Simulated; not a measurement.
# Which transitions make the dielectric constant of Cs₂AgBiBr₆?

Cs₂AgBiBr₆ in the cubic space group Fm3̄m, a = 11.232 Å. The response was computed with r²SCAN, from independent transitions between the bands, on a mesh of 4 × 4 × 4 k-points, with Gaussian lines of 0.17 eV full width.

By the Kramers–Kronig relation, ε₂ at all energies fixes ε₁ at zero, which with the ions held still is ε∞.

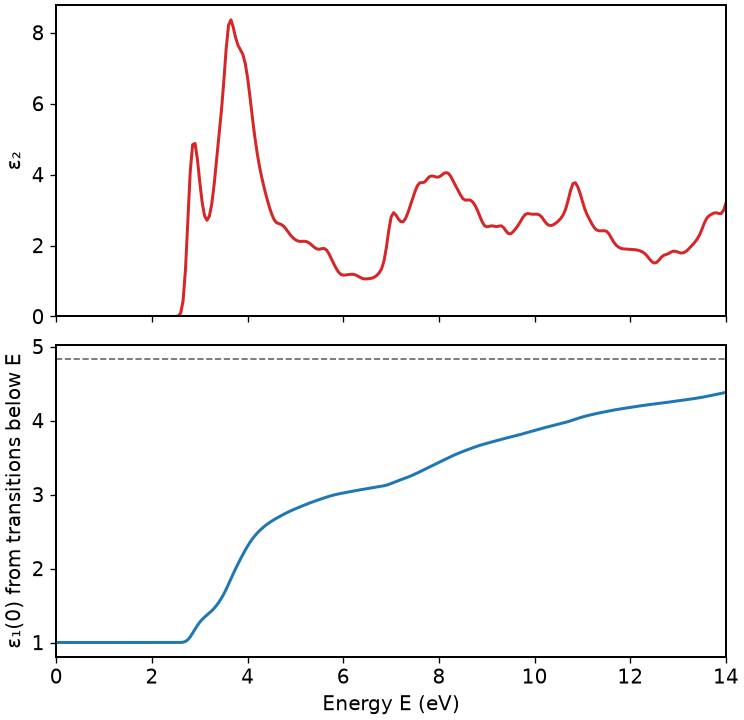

The lower curve adds up the transitions by ε₁(0) = 1 + (2/π) ∫ ε₂(E)/E dE, from zero to the energy on the axis. The dashed line marks where the run's own curve of ε₁ starts, 4.83. Half of what exceeds 1 is reached at 5.4 eV; transitions above 8 eV add 1.39. The integral ends at 4.38; the missing 0.45 belongs to transitions beyond the plot. Weighted with E instead of 1/E, the same integral counts electrons: up to 14 eV it comes to 40.9 electrons for each Cs₂AgBiBr₆.

Local fields, left out here, as a rule lower ε∞. The attraction between electron and hole is left out; it would move strength to lower energies. r²SCAN as a rule gives too small a gap, and with it too large a dielectric constant. Spin–orbit coupling, sizeable for Bi, isn't included.

The run (SCF and optical response, r2SCAN, Cs2AgBiBr6, 10 atoms, k-mesh 4×4×4, cutoff 500 eV, dense mesh 4×4×4) took 64 s on 4 threads of Intel Xeon Platinum 8488C (Sapphire Rapids), shared host.
